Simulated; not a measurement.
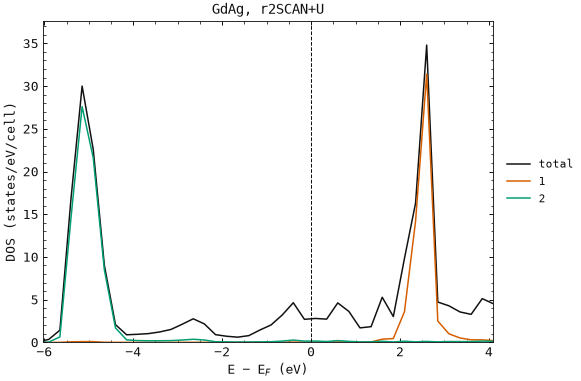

Density of states. Energies are counted from the Fermi level. The partial curves are projected on Löwdin-orthogonalised atomic shells.

Calculation on GdAg, space group Pm-3m (No. 221), 4 atoms in the cell, a database entry, rescaled.

Level of theory: DFT with r2SCAN, PAW plane waves, Ueff = 2.64 eV on Gd f, spin-polarised, 6×3×6 k mesh, Fermi-Dirac smearing of 0.1 eV.

**The numbered curves are projections. Which is which? The candidates: Ag 4d, Gd 4f.**

1 is Gd 4f; 2 is Ag 4d.

**Metal or insulator, and how many states lie at the Fermi level?**

It is a metal. The density of states at the Fermi level is about 2.8 per eV and cell (mean within 0.25 eV), or 0.69 per atom.

Spin-orbit coupling is left out, which matters for Gd.

Cost: the run behind this (4 atoms in its input) took 43 s of wall time on one thread (processor not recorded). The program was a development build.
